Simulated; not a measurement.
# Al: a two-dimensional strain map

Aim: for Al, strain the cell in the xy plane and along z independently.

This is Al in the hcp structure; at room conditions it is fcc.

Program: an electronic-structure code. Level of theory: DFT PBE+D3(BJ), scalar-relativistic, plane waves, PAW. These are calculated values, not measurements.

1 further run of the same task is left out (set aside as unsound or not needed).

### 1 The system as given

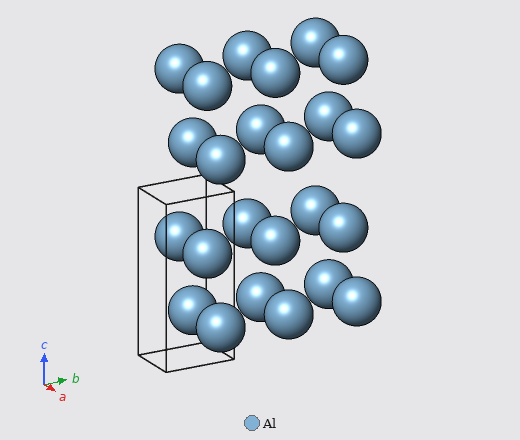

Start, viewed slightly off an axis; aluminium light blue. 2×3×2 cells are drawn.

Coordinates:

```
CELL_PARAMETERS angstrom
2.81246 0.00000 0.00000
-1.40623 2.43566 0.00000
0.00000 0.00000 4.86685
ATOMIC_POSITIONS crystal
Al 0.66667 0.33333 0.75000
Al 0.33333 0.66667 0.25000
```

It goes back to an entry of the Materials Project, which need not be the stable form.

The cell is taken as given, not relaxed at this level.

### 2 Zero of energy

Reference values: F = -1075.6027 eV; pressure -3.20 GPa; largest force 0.000 eV/Å; gap on the mesh none (metal). It was computed beforehand with the settings of the runs below.

### 3 Setting up a two-dimensional strain map

The cell is strained by p along both x and y and by q along z, with fractional coordinates fixed.

### 4 At p = -0.050, q = -0.050

input.yaml

```yaml
crystal:
  lattice:
    - [2.6718325839, 0.0, 0.0]
    - [-1.3359162919, 2.3138748923, 0.0]
    - [0.0, 0.0, 4.6235075]
  atoms:
    - { symbol: Al, position: [0.6666666667, 0.3333333333, 0.75] }
    - { symbol: Al, position: [0.3333333333, 0.6666666667, 0.25] }
basis:
  ecutwfc: 420
kpoints:
  mp_grid: { grid: [18, 18, 10] }
hamiltonian:
  xc: pbe
  dispersion: d3bj
scf:
  occupations: { method: gaussian, width: 0.15 }
output:
  forces: true
  stress: true
  eigenvalues: true
```

Run with:

```
$ dft run input.yaml --threads 1 --pin off --max-ram 2560MiB --backend cpu --events-out ev --progress --plain --runs-dir out
```

The log of the run, cut to the lines that bear on the results:

```text
Warning: RAYON_NUM_THREADS=1 ignored (pool sized by the plan → 1); use --threads N
[...]
Pseudopotentials: kind: paw
Pseudopotential: Al, paw, valence charge 3, recommended cutoff 420 eV (normal), Al.paw
Functional definition: PBE
[...]
Crystal: 2 atoms, lattice volume = 28.584 Å³
Basis set: ecut = 420 eV, 549 PW (Γ), exchange–correlation on 36×36×64 points (8 copies of the dense FFT grid, shifted against one another)
Bands: 7, of which v1, the nominal top of the filled ones, is band 3 counted from 1 (2 counted from 0)
Symmetry: 24 space group operations
Space group: P63/mmc (ITA 194), of the structure as read, at distance tolerance 3.1e-5 Å
k-points: 222 of 3240
[...]
SCF converged after 6 iterations
Free energy (F): -1075.505477 eV
[...]
E sigma→0 (E₀):  -1075.501701 eV
Entropy (-TS):   -0.007552 eV (-3.776 meV/atom)
Fermi energy:    9.524791 eV
[...]
--- Forces (eV/Å), atoms counted from 1 ---
  atom   1  Al    -0.00000000     0.00000000     0.00000000
  atom   2  Al     0.00000000    -0.00000000     0.00000000
[...]
--- Stress (GPa, compression-positive) ---
       13.718692      -0.000000       0.000000
       -0.000000      13.718692       0.000000
        0.000000       0.000000       7.810317
  P = ⅓ Tr σ = 11.7492 GPa (117.492 kbar)
--- Band table (eV; the first three rows and the last of 222) ---
  k-point 0: bands = ["-2.6357", "4.0185", "4.1937", "21.3121", "22.0353", "22.0353", "22.3189"]
[...]
```

It took 2.7 s on 1 thread of Intel Xeon Platinum 8259CL at 2.50GHz (Skylake/Cascade Lake), shared host; peak memory 0.37 GiB.

### 5 Variant: ecutwfc 40.4 Ry

Edit input.yaml of step 4 so:

```diff
@@ -9,3 +9,3 @@
 basis:
-  ecutwfc: 420
+  ecutwfc: "40.4 Ry"
 kpoints:
@@ -19,3 +19,3 @@
   forces: true
+  eigenvalues: true
   stress: true
-  eigenvalues: true
```

Run with:

```
$ dft run input.yaml --threads 1 --pin off --max-ram 2560MiB --backend cpu --events-out ev --progress --plain --runs-dir out
```

The log of the run, cut to the lines that bear on the results:

```text
Warning: RAYON_NUM_THREADS=1 ignored (pool sized by the plan → 1); use --threads N
[...]
Pseudopotentials: kind: paw
Pseudopotential: Al, paw, valence charge 3, recommended cutoff 420 eV (normal), Al.paw
Functional definition: PBE
[...]
Crystal: 2 atoms, lattice volume = 28.584 Å³
Basis set: ecut = 549.6700021689576 eV, 845 PW (Γ), exchange–correlation on 48×48×72 points (8 copies of the dense FFT grid, shifted against one another)
[...]
--- Forces (eV/Å), atoms counted from 1 ---
  atom   1  Al    -0.00000000     0.00000000     0.00000000
  atom   2  Al     0.00000000    -0.00000000     0.00000000
[...]
--- Stress (GPa, compression-positive) ---
       13.719724      -0.000000       0.000000
        0.000000      13.719724       0.000000
        0.000000       0.000000       7.804132
  P = ⅓ Tr σ = 11.7479 GPa (117.479 kbar)
--- Band table (eV; the first three rows and the last of 222) ---
  k-point 0: bands = ["-2.6356", "4.0182", "4.1938", "21.3120", "22.0352", "22.0352", "22.3188"]
[...]
```

Wall time 4 s (1 thread of Intel Xeon Platinum 8259CL at 2.50GHz (Skylake/Cascade Lake), shared host); peak memory 0.4 GiB.

```
    run     ending  energy change  pressure (GPa)  gap (eV)  force (eV/Å)  cycles   time
 step 4  converged              0            11.7      0.00          0.00       6  2.7 s
variant  converged  -0.5 meV/atom            11.7      0.00          0.00       6    4 s
```

Changing the cutoff moves the energy by -0.5 meV/atom. More plane waves (549.67 against 420 eV) lower the energy, so the reference carries about that much basis error. Cost: 4 s against 2.7 s.

### 6 At p = -0.050, q = 0.000

Edit input.yaml of step 4 so:

```diff
@@ -4,3 +4,3 @@
     - [-1.3359162919, 2.3138748923, 0.0]
-    - [0.0, 0.0, 4.6235075]
+    - [0.0, 0.0, 4.86685]
   atoms:
```

Run with:

```
$ dft run input.yaml --threads 1 --pin off --max-ram 2560MiB --backend cpu --events-out ev --progress --plain --runs-dir out
```

The log of the run, cut to the lines that bear on the results:

```text
[...]
SCF converged after 6 iterations
Free energy (F): -1075.535360 eV
[...]
E sigma→0 (E₀):  -1075.531289 eV
Entropy (-TS):   -0.008144 eV (-4.072 meV/atom)
Fermi energy:    8.901166 eV
[...]
--- Forces (eV/Å), atoms counted from 1 ---
  atom   1  Al     0.00000000     0.00000000     0.00000000
  atom   2  Al     0.00000000    -0.00000000     0.00000000
[...]
--- Stress (GPa, compression-positive) ---
       10.736291      -0.000000       0.000000
       -0.000000      10.736291       0.000000
        0.000000       0.000000      -0.794612
  P = ⅓ Tr σ = 6.8927 GPa (68.927 kbar)
--- Band table (eV; the first three rows and the last of 222) ---
  k-point 0: bands = ["-2.8511", "3.0740", "3.4272", "19.4340", "20.7381", "21.8095", "21.8095"]
[...]
```

Run time: 3.1 s. Hardware: 1 thread of Intel Xeon Platinum 8259CL at 2.50GHz (Skylake/Cascade Lake), shared host; peak memory 0.38 GiB.

### 7 Point p = -0.050, q = 0.050

Edit input.yaml of step 6 so:

```diff
@@ -4,3 +4,3 @@
     - [-1.3359162919, 2.3138748923, 0.0]
-    - [0.0, 0.0, 4.86685]
+    - [0.0, 0.0, 5.1101925]
   atoms:
```

Run with:

```
$ dft run input.yaml --threads 1 --pin off --max-ram 2560MiB --backend cpu --events-out ev --progress --plain --runs-dir out
```

The log of the run, cut to the lines that bear on the results:

```text
[...]
SCF converged after 6 iterations
Free energy (F): -1075.502796 eV
[...]
E sigma→0 (E₀):  -1075.498092 eV
Entropy (-TS):   -0.009409 eV (-4.705 meV/atom)
Fermi energy:    8.331636 eV
[...]
--- Forces (eV/Å), atoms counted from 1 ---
  atom   1  Al    -0.00000000     0.00000000     0.00000000
  atom   2  Al     0.00000000    -0.00000000     0.00000000
[...]
--- Stress (GPa, compression-positive) ---
        8.214014      -0.000000       0.000000
       -0.000000       8.214014       0.000000
        0.000000       0.000000      -5.734073
  P = ⅓ Tr σ = 3.5647 GPa (35.647 kbar)
--- Band table (eV; the first three rows and the last of 222) ---
  k-point 0: bands = ["-3.0515", "2.0692", "2.9388", "17.6894", "18.2259", "21.5778", "21.5778"]
[...]
```

It took 3 s on 1 thread of Intel Xeon Platinum 8259CL at 2.50GHz (Skylake/Cascade Lake), shared host; peak memory 0.38 GiB.

### 8 At p = 0.000, q = -0.050

Edit input.yaml of step 7 so:

```diff
@@ -2,5 +2,5 @@
   lattice:
-    - [2.6718325839, 0.0, 0.0]
-    - [-1.3359162919, 2.3138748923, 0.0]
-    - [0.0, 0.0, 5.1101925]
+    - [2.8124553515, 0.0, 0.0]
+    - [-1.4062276757, 2.4356577814, 0.0]
+    - [0.0, 0.0, 4.6235075]
   atoms:
```

Run with:

```
$ dft run input.yaml --threads 1 --pin off --max-ram 2560MiB --backend cpu --events-out ev --progress --plain --runs-dir out
```

The log of the run, cut to the lines that bear on the results:

```text
Warning: RAYON_NUM_THREADS=1 ignored (pool sized by the plan → 1); use --threads N
[...]
Pseudopotentials: kind: paw
Pseudopotential: Al, paw, valence charge 3, recommended cutoff 420 eV (normal), Al.paw
Functional definition: PBE
[...]
Crystal: 2 atoms, lattice volume = 31.672 Å³
Basis set: ecut = 420 eV, 615 PW (Γ), exchange–correlation on 40×40×64 points (8 copies of the dense FFT grid, shifted against one another)
[...]
--- Forces (eV/Å), atoms counted from 1 ---
  atom   1  Al     0.00000000     0.00000000     0.00000000
  atom   2  Al    -0.00000000    -0.00000000    -0.00000000
[...]
--- Stress (GPa, compression-positive) ---
        0.481427      -0.000000       0.000000
       -0.000000       0.481427       0.000000
        0.000000       0.000000       0.312287
  P = ⅓ Tr σ = 0.4250 GPa (4.250 kbar)
--- Band table (eV; the first three rows and the last of 222) ---
  k-point 0: bands = ["-3.0384", "3.5920", "3.8543", "19.3863", "19.3863", "19.6185", "19.6185"]
[...]
```

Run time: 2.8 s. Hardware: 1 thread of Intel Xeon Platinum 8259CL at 2.50GHz (Skylake/Cascade Lake), shared host; peak memory 0.38 GiB.

### 9 Changing settings: accuracy low, ecutwfc left out

Edit input.yaml of step 8 so:

```diff
@@ -8,4 +8,2 @@
     - { symbol: Al, position: [0.3333333333, 0.6666666667, 0.25] }
-basis:
-  ecutwfc: 420
 kpoints:
@@ -19,3 +17,4 @@
   forces: true
+  eigenvalues: true
   stress: true
-  eigenvalues: true
+accuracy: low
```

Run with:

```
$ dft run input.yaml --threads 1 --pin off --max-ram 2560MiB --backend cpu --events-out ev --progress --plain --runs-dir out
```

The log of the run, cut to the lines that bear on the results:

```text
Warning: RAYON_NUM_THREADS=1 ignored (pool sized by the plan → 1); use --threads N
[...]
Pseudopotentials: kind: paw
Pseudopotential: Al, paw, valence charge 3, recommended cutoff 420 eV (normal), Al.paw
Functional definition: PBE
[...]
Crystal: 2 atoms, lattice volume = 31.672 Å³
Basis set: ecut = 420 eV, 615 PW (Γ), exchange–correlation on 40×40×64 points (8 copies of the dense FFT grid, shifted against one another)
[...]
--- Forces (eV/Å), atoms counted from 1 ---
  atom   1  Al     0.00000000     0.00000000     0.00000000
  atom   2  Al    -0.00000000    -0.00000000    -0.00000000
[...]
--- Stress (GPa, compression-positive) ---
        0.481427      -0.000000       0.000000
       -0.000000       0.481427       0.000000
        0.000000       0.000000       0.312287
  P = ⅓ Tr σ = 0.4250 GPa (4.250 kbar)
--- Band table (eV; the first three rows and the last of 222) ---
  k-point 0: bands = ["-3.0384", "3.5920", "3.8543", "19.3863", "19.3863", "19.6185", "19.6185"]
[...]
```

It took 3 s on 1 thread of Intel Xeon Platinum 8259CL at 2.50GHz (Skylake/Cascade Lake), shared host; peak memory 0.35 GiB.

```
    run     ending  energy change  pressure (GPa)  gap (eV)  force (eV/Å)  cycles   time
 step 8  converged              0             0.4      0.00          0.00       6  2.8 s
variant  converged   0.0 meV/atom             0.4      0.00          0.00       6    3 s
```

The changed keys (accuracy and ecutwfc) make no visible difference here (energy 0.0 meV/atom).

### 10 At p = 0.000, q = 0.050

Edit input.yaml of step 8 so:

```diff
@@ -4,3 +4,3 @@
     - [-1.4062276757, 2.4356577814, 0.0]
-    - [0.0, 0.0, 4.6235075]
+    - [0.0, 0.0, 5.1101925]
   atoms:
```

Run with:

```
$ dft run input.yaml --threads 1 --pin off --max-ram 2560MiB --backend cpu --events-out ev --progress --plain --runs-dir out
```

The log of the run, cut to the lines that bear on the results:

```text
Warning: RAYON_NUM_THREADS=1 ignored (pool sized by the plan → 1); use --threads N
[...]
Pseudopotentials: kind: paw
Pseudopotential: Al, paw, valence charge 3, recommended cutoff 420 eV (normal), Al.paw
Functional definition: PBE
[...]
Crystal: 2 atoms, lattice volume = 35.006 Å³
Basis set: ecut = 420 eV, 677 PW (Γ), exchange–correlation on 40×40×72 points (8 copies of the dense FFT grid, shifted against one another)
[...]
--- Forces (eV/Å), atoms counted from 1 ---
  atom   1  Al     0.00000000     0.00000000     0.00000000
  atom   2  Al    -0.00000000    -0.00000000    -0.00000000
[...]
--- Stress (GPa, compression-positive) ---
       -3.965782      -0.000000       0.000000
       -0.000000      -3.965782       0.000000
        0.000000       0.000000      -8.644812
  P = ⅓ Tr σ = -5.5255 GPa (-55.255 kbar)
--- Band table (eV; the first three rows and the last of 222) ---
  k-point 0: bands = ["-3.3969", "1.7996", "2.5365", "17.2915", "17.7836", "19.1102", "19.1102"]
[...]
```

Run time: 3.1 s. Hardware: 1 thread of Intel Xeon Platinum 8259CL at 2.50GHz (Skylake/Cascade Lake), shared host; peak memory 0.39 GiB.

### 11 p = 0.050, q = -0.050

Edit input.yaml of step 10 so:

```diff
@@ -2,5 +2,5 @@
   lattice:
-    - [2.8124553515, 0.0, 0.0]
-    - [-1.4062276757, 2.4356577814, 0.0]
-    - [0.0, 0.0, 5.1101925]
+    - [2.9530781191, 0.0, 0.0]
+    - [-1.4765390595, 2.5574406705, 0.0]
+    - [0.0, 0.0, 4.6235075]
   atoms:
```

Run with:

```
$ dft run input.yaml --threads 1 --pin off --max-ram 2560MiB --backend cpu --events-out ev --progress --plain --runs-dir out
```

The log of the run, cut to the lines that bear on the results:

```text
[...]
SCF converged after 6 iterations
Free energy (F): -1075.551524 eV
[...]
E sigma→0 (E₀):  -1075.546084 eV
Entropy (-TS):   -0.010882 eV (-5.441 meV/atom)
Fermi energy:    7.353429 eV
[...]
--- Forces (eV/Å), atoms counted from 1 ---
  atom   1  Al    -0.00000000     0.00000000     0.00000000
  atom   2  Al     0.00000000     0.00000000    -0.00000000
[...]
--- Stress (GPa, compression-positive) ---
       -6.884417       0.000000       0.000000
       -0.000000      -6.884417       0.000000
        0.000000       0.000000      -4.411565
  P = ⅓ Tr σ = -6.0601 GPa (-60.601 kbar)
--- Band table (eV; the first three rows and the last of 222) ---
  k-point 0: bands = ["-3.3792", "3.2276", "3.5696", "16.7968", "16.7968", "17.4724", "17.4724"]
[...]
```

Run time: 3.1 s. Hardware: 1 thread of Intel Xeon Platinum 8259CL at 2.50GHz (Skylake/Cascade Lake), shared host; peak memory 0.38 GiB.

### 12 Point p = 0.050, q = 0.000

Edit input.yaml of step 11 so:

```diff
@@ -4,3 +4,3 @@
     - [-1.4765390595, 2.5574406705, 0.0]
-    - [0.0, 0.0, 4.6235075]
+    - [0.0, 0.0, 4.86685]
   atoms:
```

Run with:

```
$ dft run input.yaml --threads 1 --pin off --max-ram 2560MiB --backend cpu --events-out ev --progress --plain --runs-dir out
```

The log of the run, cut to the lines that bear on the results:

```text
[...]
SCF converged after 6 iterations
Free energy (F): -1075.473664 eV
[...]
E sigma→0 (E₀):  -1075.467779 eV
Entropy (-TS):   -0.011769 eV (-5.884 meV/atom)
Fermi energy:    6.850594 eV
[...]
--- Forces (eV/Å), atoms counted from 1 ---
  atom   1  Al    -0.00000000     0.00000000     0.00000000
  atom   2  Al     0.00000000    -0.00000000     0.00000000
[...]
--- Stress (GPa, compression-positive) ---
       -8.541255      -0.000000       0.000000
       -0.000000      -8.541255       0.000000
        0.000000       0.000000      -8.618386
  P = ⅓ Tr σ = -8.5670 GPa (-85.670 kbar)
--- Band table (eV; the first three rows and the last of 222) ---
  k-point 0: bands = ["-3.5406", "2.5147", "2.6604", "16.6832", "16.6832", "17.3074", "17.3074"]
[...]
```

It took 3.4 s on 1 thread of Intel Xeon Platinum 8259CL at 2.50GHz (Skylake/Cascade Lake), shared host; peak memory 0.39 GiB.

### 13 Variant: xc_grid 4, eigensolver.kind davidson

Edit input.yaml of step 12 so:

```diff
@@ -10,2 +10,3 @@
   ecutwfc: 420
+  xc_grid: 4
 kpoints:
@@ -17,5 +18,6 @@
   occupations: { method: gaussian, width: 0.15 }
+  eigensolver: { kind: davidson }
 output:
   forces: true
+  eigenvalues: true
   stress: true
-  eigenvalues: true
```

Run with:

```
$ dft run input.yaml --threads 1 --pin off --max-ram 2560MiB --backend cpu --events-out ev --progress --plain --runs-dir out
```

The log of the run, cut to the lines that bear on the results:

```text
Warning: RAYON_NUM_THREADS=1 ignored (pool sized by the plan → 1); use --threads N
[...]
Pseudopotentials: kind: paw
Pseudopotential: Al, paw, valence charge 3, recommended cutoff 420 eV (normal), Al.paw
Functional definition: PBE
[...]
Crystal: 2 atoms, lattice volume = 36.756 Å³
Basis set: ecut = 420 eV, 701 PW (Γ), exchange–correlation on 80×80×144 points (64 copies of the dense FFT grid, shifted against one another)
[...]
--- Forces (eV/Å), atoms counted from 1 ---
  atom   1  Al    -0.00000000     0.00000000     0.00000000
  atom   2  Al     0.00000000    -0.00000000     0.00000000
[...]
--- Stress (GPa, compression-positive) ---
       -8.541248       0.000000       0.000000
        0.000000      -8.541248       0.000000
        0.000000       0.000000      -8.618385
  P = ⅓ Tr σ = -8.5670 GPa (-85.670 kbar)
--- Band table (eV; the first three rows and the last of 222) ---
  k-point 0: bands = ["-3.5406", "2.5147", "2.6604", "16.6832", "16.6832", "17.3074", "17.3074"]
[...]
```

Run time: 5 s. Hardware: 1 thread of Intel Xeon Platinum 8259CL at 2.50GHz (Skylake/Cascade Lake), shared host; peak memory 0.4 GiB.

```
    run     ending  energy change  pressure (GPa)  gap (eV)  force (eV/Å)  cycles   time
step 12  converged              0            -8.6      0.00          0.00       6  3.4 s
variant  converged   0.0 meV/atom            -8.6      0.00          0.00       6    5 s
```

Changing the numerical grids and solver hardly moves the energy: 0.0 meV/atom. Cost: 5 s against 3.4 s.

(Part 1 of 4 ends here.)
